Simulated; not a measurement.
# SrGa2(100) (P6/mmm bulk, slab 10 Å thick): relaxation and tunnelling images, part 2 of 2

The task: relax SrGa2(100) (P6/mmm bulk, slab 10 Å thick) and compute the vacuum tail of its states by energy, as an STM tip samples it.

DFT PBE, scalar-relativistic, plane waves, PAW.

## (3) Densities by energy window

The windows are in eV from the zero of bias; a denser mesh resolves them.

input.yaml reads:

```yaml
crystal:
  lattice:
    - [4.30785871, 0.0, 0.0]
    - [0.0, 4.80054429, 0.0]
    - [0.0, 0.0, 27.9485736819]
  atoms:
    - { symbol: Sr, position: [0.5, 0.0, 0.3220200108] }
    - { symbol: Ga, position: [0.0, 0.5, 0.3665150106] }
    - { symbol: Ga, position: [0.5, 0.5, 0.4110100104] }
    - { symbol: Sr, position: [0.0, 0.0, 0.4555050002] }
    - { symbol: Ga, position: [0.5, 0.5, 0.501391133] }
    - { symbol: Ga, position: [0.0, 0.5, 0.5489368153] }
    - { symbol: Sr, position: [0.5, 0.0, 0.5916211114] }
    - { symbol: Ga, position: [0.0, 0.5, 0.6389191467] }
    - { symbol: Ga, position: [0.5, 0.5, 0.6781276861] }
basis:
  ecutwfc: 420.0
  fft_grid_basis: typed
kpoints:
  mp_grid: { grid: [14, 12, 1] }
hamiltonian:
  xc: pbe
  pseudopotentials: { kind: paw }
scf:
  occupations: { method: gaussian, width: 0.1 }
output:
  forces: true
  eigenvalues: true
  band_densities:
    - { e_range: [-2.0, -1.0] }
    - { e_range: [-1.0, -0.5] }
    - { e_range: [-0.5, -0.25] }
    - { e_range: [-0.25, 0.0] }
    - { e_range: [0.0, 0.25] }
    - { e_range: [0.25, 0.5] }
    - { e_range: [0.5, 1.0] }
    - { e_range: [1.0, 1.5] }
  band_residual_tolerance: 1.0e-05
  write_potential: true
  elf: true
  write_density: true
  volumetric_format: npy
efield:
  axis: 3
  dipole_correction: true
  ramp_width: 0.04
checkpoint:
  read: start.run
  write: ck
  compress: false
  write_wavefunctions: false
  write_every: 100000
```

On the command line:

```sh
> dft run input.yaml --threads 1 --pin off --max-ram 2211MiB --backend cpu --events-out ev --progress --plain --runs-dir out
```

Log:

```text
Warning: RAYON_NUM_THREADS=1 ignored (pool sized by the plan → 1); use --threads N
Engine: dft, aarch64-unknown-linux-gnu
Pseudopotentials: kind: paw
Pseudopotential: Sr, paw, valence charge 10, recommended cutoff 420 eV (normal), Sr.paw
Pseudopotential: Ga, paw, valence charge 13, recommended cutoff 420 eV (normal), Ga.paw
Functional definition: PBE
  parameter kappa = 0.804
  parameter beta = 0.06672455060314922
  exchange = pbe_x(kappa = kappa, mu = beta*pi^2/3)
  correlation = pbe_c(beta = beta)
Crystal: 9 atoms, lattice volume = 577.978 Å³
Basis set: ecut = 420 eV, 11251 PW (Γ), exchange–correlation on 60×72×384 points (8 copies of the dense FFT grid, shifted against one another)
Bands: 65, of which v1, the nominal top of the filled ones, is band 54 counted from 1 (53 counted from 0)
Symmetry: 4 space group operations
Space group: Pmm2 (ITA 25), of the structure as read, at distance tolerance 8.3e-5 Å
k-points: 56 of 168
Non-local potential: Sr, projectors of the file, l = 0: 3, l = 1: 2, l = 2: 2
Non-local potential: Ga, projectors of the file, l = 0: 2, l = 1: 2, l = 2: 3, l = 3: 1
PAW form: soft (Blöchl's): semilocal exchange-correlation on the pseudo side does not see the compensation charge
PAW one-centre angular grid: Sr, 110 points (default); XC on 64 Gauss nodes
PAW one-centre angular grid: Ga, 590 points (default); XC on 64 Gauss nodes
Initial density: read from a saved state, or passed on in memory by an earlier SCF of this step, an earlier step, the calling program or the single point that the run made first
Initial wavefunctions: pseudopotential atomic-orbital guess
Functional: x = pbe(κ = 0.804, μ = 0.2195149727645171), c = pbe(β = 0.06672455060314922)
iter 1 solved again at ethr=5.73e-6 eV; its pass at ethr=3.10e-3 eV (dr2=6.19e-3 eV) is discarded
SCF iter   1: F=—  HF=-33332.702173 eV  |F-HF|=—  |Δ(HF+E_count)|=         —  Δρ=4.89e-4  dr2=6.53e-3  ethr=5.73e-6  p=-0.180 e·Å  D=-5.65e-2 V/Å  ΔV_dip=1.58 eV  dr2_dipole=2.03e-3  V_vac-E_F(+/−)=4.01/2.43 eV  ⟨swp⟩=3.8  Hψ=30202  notcnv=0
efield: sawtooth ramp at fractional position 0.9800 (handed on by an earlier solve), width 0.0400; the density the first Hamiltonian is built on has a dipole p = -0.180 e·Å; the dipole correction subtracts the counter field D = -5.65e-2 V/Å, which shifts the + side's vacuum level by +1.58 eV against the − side's; the planar-averaged density in the ramp window peaks in size at 4.3e-6 e/Å³
preconditioner: auto → LDOS  [metal: Δε(μ)=0.034 eV  Ē_g=14.440 eV  σ=0.100 eV  W_gap=0.19  n_scr=94 (ndim 8)  ℏωp=15.6 eV  f_vac=0.533  D(μ)=4.49/eV (n_scr^D=10)  β→1.0]
SCF iter   2: F=—  HF=-33332.701085 eV  |F-HF|=—  |Δ(HF+E_count)|=   1.09e-3  Δρ=2.53e-4  dr2=6.14e-4  ethr=5.73e-6  p=-0.168 e·Å  D=-5.27e-2 V/Å  ΔV_dip=1.47 eV  dr2_dipole=2.18e-6  V_vac-E_F(+/−)=3.96/2.48 eV  ⟨swp⟩=2.0  Hψ=4407  notcnv=0
SCF iter   3: F=—  HF=-33332.701048 eV  |F-HF|=—  |Δ(HF+E_count)|=   3.66e-5  Δρ=9.29e-5  dr2=1.11e-4  ethr=5.69e-7  p=-0.169 e·Å  D=-5.30e-2 V/Å  ΔV_dip=1.48 eV  dr2_dipole=2.10e-5  V_vac-E_F(+/−)=3.96/2.48 eV  ⟨swp⟩=2.0  Hψ=6521  notcnv=0
SCF iter   4: F=—  HF=-33332.701026 eV  |F-HF|=—  |Δ(HF+E_count)|=   2.22e-5  Δρ=3.44e-5  dr2=1.57e-5  ethr=1.03e-7  p=-0.169 e·Å  D=-5.28e-2 V/Å  ΔV_dip=1.47 eV  dr2_dipole=2.93e-6  V_vac-E_F(+/−)=3.95/2.48 eV  ⟨swp⟩=2.0  Hψ=5989  notcnv=0
SCF iter   5: F=—  HF=-33332.701150 eV  |F-HF|=—  |Δ(HF+E_count)|=   1.24e-4  Δρ=1.62e-5  dr2=1.94e-6  ethr=1.45e-8  p=-0.168 e·Å  D=-5.26e-2 V/Å  ΔV_dip=1.47 eV  dr2_dipole=2.11e-9  V_vac-E_F(+/−)=3.95/2.48 eV  ⟨swp⟩=2.0  Hψ=6005  notcnv=0
SCF iter   6: F=—  HF=-33332.701150 eV  |F-HF|=—  |Δ(HF+E_count)|=   3.20e-7  Δρ=3.34e-6  dr2=1.25e-7  ethr=1.79e-9  p=-0.168 e·Å  D=-5.26e-2 V/Å  ΔV_dip=1.47 eV  dr2_dipole=1.87e-11  V_vac-E_F(+/−)=3.95/2.48 eV  ⟨swp⟩=2.0  Hψ=6023  notcnv=0
SCF iter   7: F=-33332.701150 eV  HF=-33332.701150 eV  |F-HF|=9.74e-9  |Δ(HF+E_count)|=   1.37e-7  Δρ=1.06e-6  dr2=1.53e-8  ethr=9.26e-11  p=-0.168 e·Å  D=-5.25e-2 V/Å  ΔV_dip=1.47 eV  dr2_dipole=4.93e-10  V_vac-E_F(+/−)=3.95/2.48 eV  ⟨swp⟩=27.4  Hψ=36895  notcnv=0
SCF 1 converged in 7 iterations: F = -33332.701150 eV  dr2 = 1.53e-8
NSCF: frozen V_eff on 13 k-points
efield: sawtooth ramp at fractional position 0.9800 (kept from the solve that this one continues, or follows in the run), width 0.0400; the density the first Hamiltonian is built on has a dipole p = -0.168 e·Å; the dipole correction subtracts the counter field D = -5.25e-2 V/Å, which shifts the + side's vacuum level by +1.47 eV against the − side's; the planar-averaged density in the ramp window peaks in size at 4.3e-6 e/Å³
WARN: The output density's exchange-correlation potential varies sharply where the density is thin. Do not read a vacuum level from v_tot or v_xc, or from such a field of the output density. On a cell that repeats whose density bears no net charge and no dipole along the vacuum's axis use v_es (v_loc + v_h of the components); under efield.dipole_correction with no amplitude use v_es + v_field, which holds any external_charges[].barrier, or the levels of the report's work_function block, which leave it out; under a non-zero efield.amplitude the vacuum is tilted and has no level; on a cell that repeats and bears such a dipole with no correction it is tilted too, and efield.dipole_correction with no amplitude gives each side of its ramp a level where efield: is served; in a cell that repeats whose density bears a net charge (total_charge, or a fill off its count) it is curved and has none; of a slab under crystal.periodic whose density bears no net charge use v_es, which has a level on each side, short of where the two are joined; of another it falls or rises all the way out and has none; of a slab beside external_charges read slab_vacuum_level instead, which it has where they leave it neutral. The grid or the basis barely resolves most such structure, and the values can differ between equally converged runs; as a rule a tighter scf.convergence.dr2_threshold does not remove it. Where the density itself ripples (under the LDA too) a higher basis.ecutwfc lessens it. The files hold the spikes' plane waves up to the density's cutoff. Files: v_tot_of_output_density and the like, and their columns of v_z.tsv (output.write_potential); v_xc_of_output_density and the like, and their columns of v_comp_z.tsv (output.write_potential_components). Measured: with its Gaussian average of σ = 0.25 Å subtracted twice, the exchange-correlation potential is over 0.1 eV at 1 of the grid points where the equally averaged density (valence and model cores) is under 1e-3 e/Å³, and 0.115 eV at the most among them, at an averaged density of 5.9e-9 e/Å³. See output.write_potential in the manual, Limitations
SCF converged after 7 iterations
Free energy (F): -33332.701150 eV
Harris-Foulkes:  -33332.701150 eV  (|F-HF|=9.74e-9)
Internal energy: -33332.677840 eV  (E = F + TS)
E sigma→0 (E₀):  -33332.689495 eV
Entropy (-TS):   -0.023310 eV (-2.590 meV/atom)
Fermi energy:    1.374831 eV
Dipole field:    D = -0.052555 V/Å  (p = -0.167868 e·Å, saw-weighted, corrected)
Work function:   Φ+ = 3.9512 eV   Φ− = 2.4824 eV
Levels:          The Fermi level and band energies are counted from a zero that moves with the ramp; work functions are not
--- Per-component energies (eV) ---
  E_band       = -1335.305115
  E_kinetic    = 1422.570541
  E_local      = -99733.106687  (includes V_loc(G=0)·N_el)
  E_nonlocal   = 3136.584170
  E_hartree    = 48612.373884
  E_xc         = -933.334603
  E_vxc        = -831.507303  (∫ρ·V_xc dr)
  E_paw        = -19996.964824  (= ΣΔE_a)
  E_vpaw       = -2555.448144  (= ΣTr[D̂ρ^β])
  E_aug_tail   = -0.000693  (compensation charges beyond the density's cutoff)
  E_efield     = 0.004411  (sawtooth field / dipole correction)
  E_vefield    = 0.853642  (∫n·V_field dr)
  E_ewald      = 34159.195961
  E_smearing   = -0.023310  (= −TS)
  E_closure    = 0.000000  (closes the sum)
  Σ components = -33332.701150   (vs F -33332.701150, Δ=0.00e0)
--- Forces (eV/Å), atoms counted from 1 ---
  atom   1  Sr     0.00000000     0.00000000     0.35323704
  atom   2  Ga     0.00000000     0.00000000    -0.60184930
  atom   3  Ga     0.00000000     0.00000000     0.21836991
  atom   4  Sr     0.00000000     0.00000000     0.07951164
  atom   5  Ga     0.00000000     0.00000000     0.04875951
  atom   6  Ga     0.00000000     0.00000000    -0.10257144
  atom   7  Sr     0.00000000     0.00000000    -0.02568101
  atom   8  Ga     0.00000000     0.00000000     0.14045402
  atom   9  Ga     0.00000000     0.00000000    -0.11021478
  max |Σ_I F_I| component: 1.56e-5 eV/Å
--- Band table (eV; the first three rows and the last of 56) ---
  k-point 0: bands = ["-35.0354", "-34.1183", "-34.0138", "-17.0989", "-16.9801", "-16.9418", "-16.1949", "-16.1352", "-16.1016", "-16.0546", "-16.0330", "-16.0035", "-13.6159", "-13.5936", "-13.5730", "-13.5674", "-13.5198", "-13.3140", "-13.2856", "-13.2184", "-13.1726", "-13.1551", "-13.1545", "-13.1337", "-13.1074", "-13.0682", "-13.0625", "-13.0532", "-13.0459", "-13.0147", "-12.9868", "-12.9854", "-12.9352", "-12.9283", "-12.9177", "-12.9019", "-12.8943", "-12.8736", "-12.8055", "-12.7935", "-12.7829", "-12.7551", "-7.2994", "-6.7126", "-5.7791", "-3.4340", "-1.6971", "0.1787", "0.7281", "0.7603", "0.8761", "1.0770", "1.1930", "1.4304", "1.5082", "1.9127", "2.0796", "2.2499", "2.5313", "3.5175", "3.5833", "4.0628", "4.3481", "4.3965", "4.9153"]
  k-point 1: bands = ["-35.0353", "-34.1182", "-34.0138", "-17.0986", "-16.9826", "-16.9417", "-16.1942", "-16.1390", "-16.1015", "-16.0541", "-16.0365", "-16.0034", "-13.6157", "-13.5936", "-13.5730", "-13.5674", "-13.5198", "-13.3139", "-13.2857", "-13.2182", "-13.1725", "-13.1553", "-13.1541", "-13.1338", "-13.1072", "-13.0686", "-13.0626", "-13.0529", "-13.0458", "-13.0146", "-12.9870", "-12.9853", "-12.9351", "-12.9281", "-12.9177", "-12.9019", "-12.8944", "-12.8737", "-12.8052", "-12.7934", "-12.7829", "-12.7552", "-7.2689", "-6.6908", "-5.7752", "-3.4050", "-1.6754", "0.1241", "0.4165", "0.7151", "0.7348", "1.0529", "1.0694", "1.5197", "1.5294", "1.9591", "2.3217", "2.3737", "2.5736", "3.5622", "3.6624", "3.8406", "4.1582", "4.5076", "4.8583"]
  k-point 2: bands = ["-35.0352", "-34.1180", "-34.0136", "-17.0977", "-16.9895", "-16.9414", "-16.1924", "-16.1494", "-16.1012", "-16.0528", "-16.0462", "-16.0031", "-13.6152", "-13.5936", "-13.5731", "-13.5673", "-13.5198", "-13.3136", "-13.2859", "-13.2177", "-13.1723", "-13.1561", "-13.1532", "-13.1340", "-13.1067", "-13.0696", "-13.0628", "-13.0522", "-13.0454", "-13.0142", "-12.9873", "-12.9853", "-12.9347", "-12.9276", "-12.9179", "-12.9018", "-12.8947", "-12.8742", "-12.8045", "-12.7930", "-12.7828", "-12.7555", "-7.1831", "-6.6301", "-5.7646", "-3.3221", "-1.6119", "-0.3156", "0.0579", "0.5208", "0.6664", "0.8083", "1.0481", "1.5899", "1.6487", "2.0142", "2.4285", "2.6664", "2.8560", "3.1897", "3.7816", "3.9045", "4.1783", "4.3409", "4.7242"]
  k-point 55: bands = ["-35.0304", "-34.1127", "-34.0083", "-17.0842", "-17.0353", "-17.0031", "-16.2077", "-16.1739", "-16.1674", "-16.1020", "-16.0640", "-16.0443", "-13.7099", "-13.6589", "-13.5910", "-13.5671", "-13.4896", "-13.3151", "-13.3074", "-13.2456", "-13.2081", "-13.1784", "-13.1701", "-13.1380", "-13.1376", "-13.0610", "-13.0424", "-13.0345", "-13.0107", "-12.9888", "-12.9693", "-12.9409", "-12.9383", "-12.9185", "-12.8895", "-12.8804", "-12.8437", "-12.8295", "-12.8283", "-12.8213", "-12.6895", "-12.6873", "-5.4940", "-5.4046", "-4.4784", "-4.3026", "-3.5400", "-3.4592", "-0.2767", "-0.0665", "0.2679", "0.2868", "0.7513", "0.7575", "0.8175", "1.4300", "1.5735", "1.6628", "3.2069", "3.4742", "4.1740", "4.1845", "4.3000", "5.3153", "5.4444"]
--- Band densities, each state counted as filled ---
  window                                       electrons  max residual (eV)  cut levels
  e_range: [-2, -1]                             4.571429             3.4e-9           0
  e_range: [-1, -0.5]                           3.297619             3.5e-9           0
  e_range: [-0.5, -0.25]                        1.678571             3.5e-9           0
  e_range: [-0.25, 0]                           1.476190             4.1e-9           0
  e_range: [0, 0.25]                            1.357143             3.4e-6           0
  e_range: [0.25, 0.5]                          1.119048             3.5e-6           0
  e_range: [0.5, 1]                             2.500000             3.5e-6           0
  e_range: [1, 1.5]                             3.214286             3.4e-6           0
```

Run time: 14 min. Hardware: 1 thread of Arm Neoverse N1, shared host; peak memory 1.6 GiB.

This gives work function 3.95 eV (top face), 2.48 eV (bottom face); dipole along +c -0.168 e·Å per cell.

band_densities.tsv:

```
# window	n_electrons	max_residual_ev	n_cut_levels
# fermi_ev = 1.374831
# range_zeros_ev = 1.374831
# range_zeros_ev: from where a range's energies are measured, in spin up and in spin down where the run solves two channels
e_range_-2_-1	4.571429	3.427e-9	0
e_range_-1_-0.5	3.297619	3.545e-9	0
e_range_-0.5_-0.25	1.678571	3.537e-9	0
e_range_-0.25_0	1.476190	4.072e-9	0
e_range_0_0.25	1.357143	3.404e-6	0
e_range_0.25_0.5	1.119048	3.475e-6	0
e_range_0.5_1	2.500000	3.517e-6	0
e_range_1_1.5	3.214286	3.424e-6	0
```

## (4) Simulated images

Tersoff–Hamann simulation (s-wave tip); biases are sample biases.

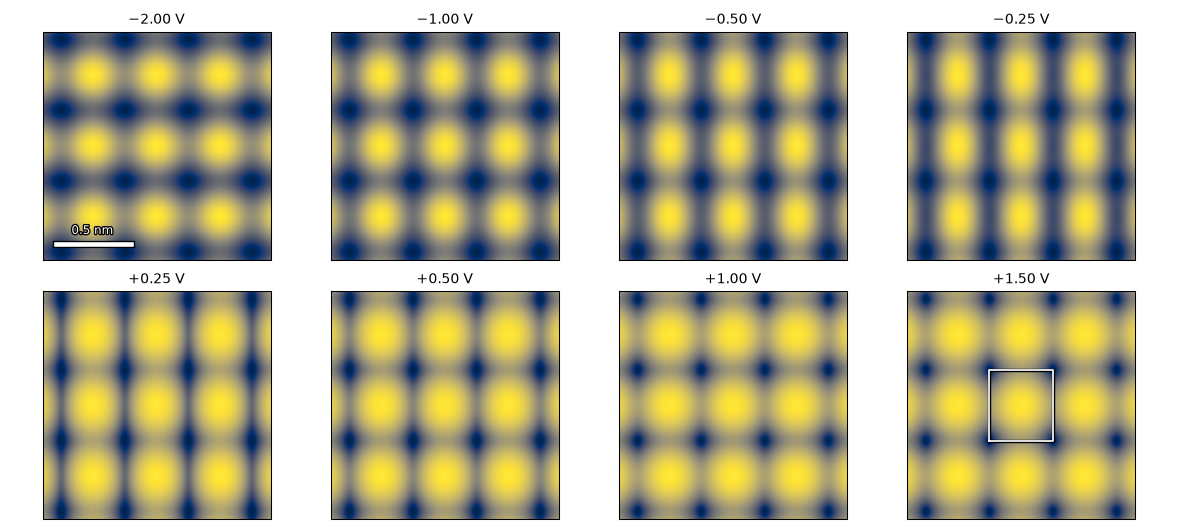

Constant-current images of SrGa2(100) (P6/mmm bulk, slab 10 Å thick) at 8 sample biases, each on its own colour scale; the last shows the surface cell.

> How do the images change with bias?

```csv
bias,set point (e/Å³),corrugation,brightest over
−2.00 V,2.2 × 10⁻⁴,71 pm,top Ga atoms
−1.00 V,1.3 × 10⁻⁴,77 pm,top Ga atoms
−0.50 V,6.3 × 10⁻⁵,73 pm,top Ga atoms
−0.25 V,3.6 × 10⁻⁵,76 pm,top Ga atoms
+0.25 V,1.9 × 10⁻⁴,2.3 Å,top Ga atoms
+0.50 V,3.3 × 10⁻⁴,2.2 Å,top Ga atoms
+1.00 V,7.2 × 10⁻⁴,2.1 Å,top Ga atoms
+1.50 V,9.6 × 10⁻⁴,2.1 Å,top Ga atoms
```

The slab has states at the Fermi level, though not all of them need reach the top face. Its work function (top face) is 3.95 eV.

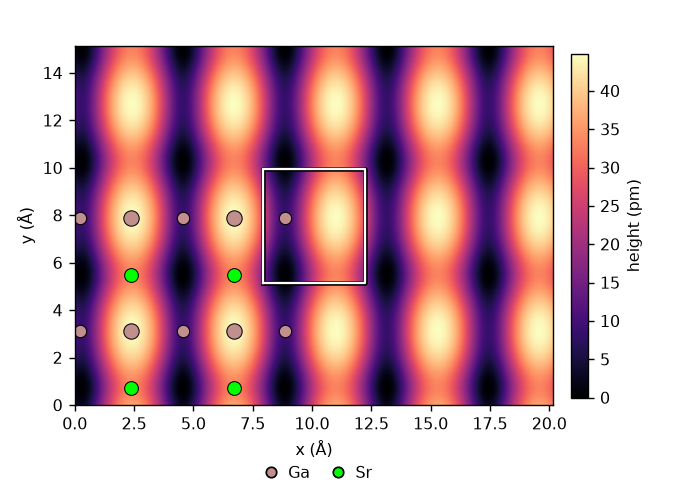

Constant-current image at a set point of 1.1 × 10⁻⁶ e/Å³, bias −0.25 V (filled states); exposed atoms are drawn over one corner and one cell is outlined.

The brightest spots lie over the top Ga atoms; the darkest points are over hollow sites. The corrugation is 45 pm at a mean tip height of 4.5 Å.

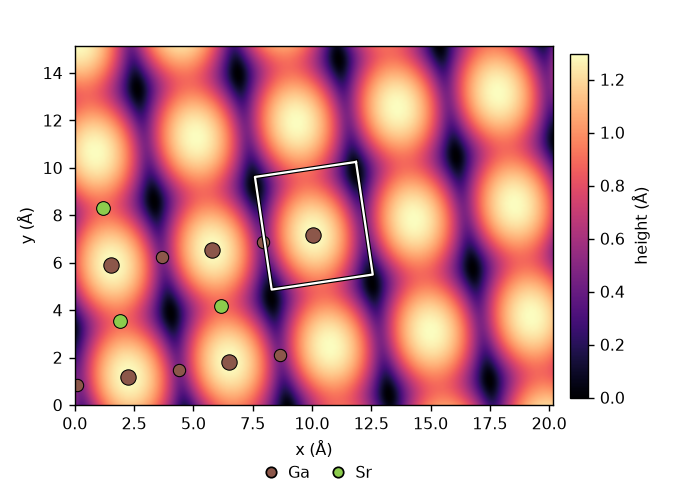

Constant-current image at a set point of 1.9 × 10⁻⁵ e/Å³, bias +0.25 V (empty states); exposed atoms are drawn over one corner and one cell is outlined.

The brightest spots lie over the top Ga atoms; the darkest points are over hollow sites. The corrugation is 1.3 Å at a mean tip height of 3.9 Å.

## (5) More from the same densities

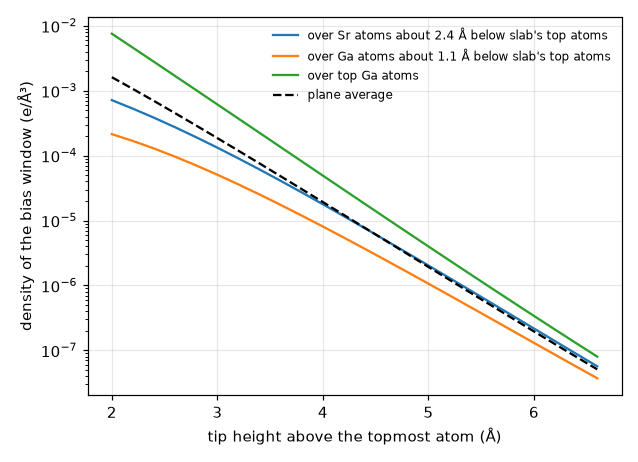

Approach curves over SrGa2(100) (P6/mmm bulk, slab 10 Å thick) at a sample bias of +0.25 V.

> Estimate the decay constant and the apparent barrier, and compare with the vacuum level.

Near 4 Å the plane average falls as exp(−2.29 z/Å), a factor of 9.9 per ångström, which gives an apparent barrier of 5.0 eV (0.952 eV Å² times the slope squared). The vacuum level lies 3.95 eV above zero bias.

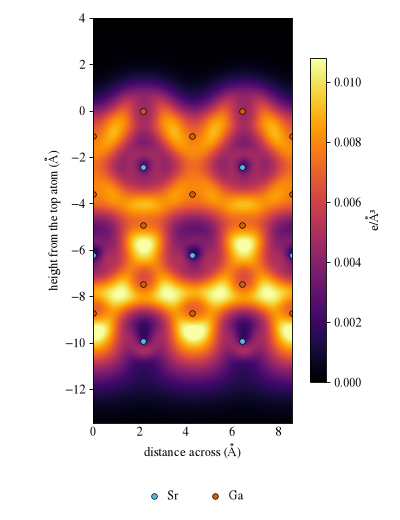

Density of all states between −0.50 and −0.25 eV from the Fermi level in SrGa2(100) (P6/mmm bulk, slab 10 Å thick): side view, averaged along the second cell vector.

The density is that of the smooth PAW orbitals, smoothed near the nuclei.

> How is this energy window spread over the atomic planes?

The window holds 1.7 states per cell. Shares by plane, top to bottom: Ga 10 %, Ga 10 %, Sr 9 %, Ga 12 %, Ga 10 %, Sr 9 %, Ga 13 %, Ga 11 %, Sr 17 %. The states spread through the slab.

## (6) Results

This closing draws on all 2 parts.

| quantity | value |
| --- | --- |
| work function, top face | 3.95 eV |
| gap of the slab on its mesh | none (metal) |
| corrugation at −0.25 V, tip 4.5 Å up | 45 pm |
| corrugation at +0.25 V, tip 3.9 Å up | 1.3 Å |

In words: At −0.25 V the brightest spots lie over the top Ga atoms; the darkest points are over hollow sites. At +0.25 V the brightest spots lie over the top Ga atoms; the darkest points are over hollow sites. The model has an s-wave tip and no tip-sample forces.
